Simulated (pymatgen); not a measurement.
# Co₅B₂P seen with X-rays and with neutrons

Co₅B₂P (space group I4/mcm, No. 140), a = 5.367 Å and c = 10.256 Å (computed by DFT). The two patterns below are simulations from the same structure, for X-rays of 1.39222 Å and neutrons of 1.225 Å (without magnetic scattering). The axis d doesn’t depend on the wavelength, so lines of the same planes stand at the same place.

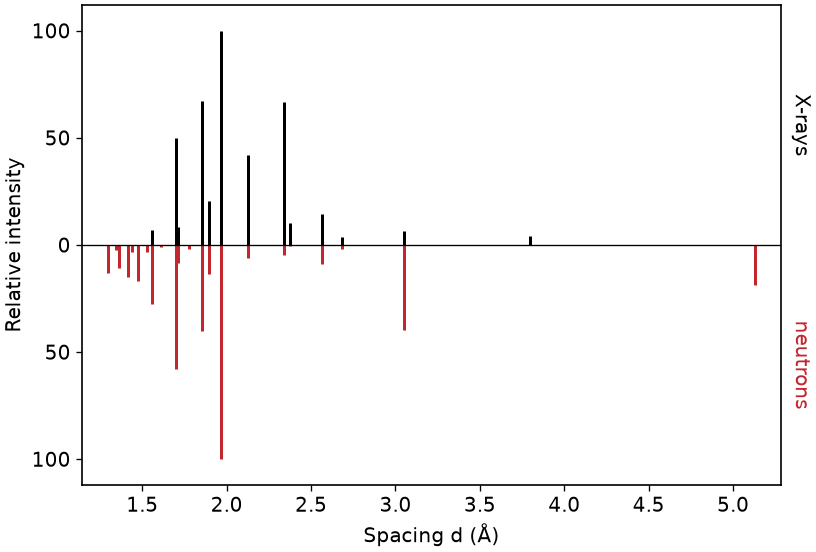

(213), at d = 1.964 Å, is the strongest line with both in the range shown. (112) goes from 7 % with X-rays to 40 % with neutrons. (211) goes from 67 % with X-rays to 5 % with neutrons. X-rays scatter from electrons, so Co with 27 of them outweighs B with 5, and the atoms' scattering falls off towards small d. Neutrons scatter from nuclei, without such a fall-off, and with scattering lengths that have nothing to do with the number of electrons: 2.5 fm for Co, 5.1 fm for P and 5.3 fm for B. The X-ray pattern was computed with the atoms at rest, the neutron pattern with B factors of 1.1 to 1.8 Å². Both patterns are scaled to their strongest line in the range shown; lines under about 2 % are missing. Whether Co₅B₂P takes this structure at room conditions isn't tested here.

Wall times of the underlying runs (pymatgen, Co5B2P), all on 1 thread of Intel Xeon 6975P-C (Granite Rapids), shared host:

| run | wall time |
| --- | --- |
| X-ray powder pattern | 1.7 s |
| neutron powder pattern | 1.6 s |
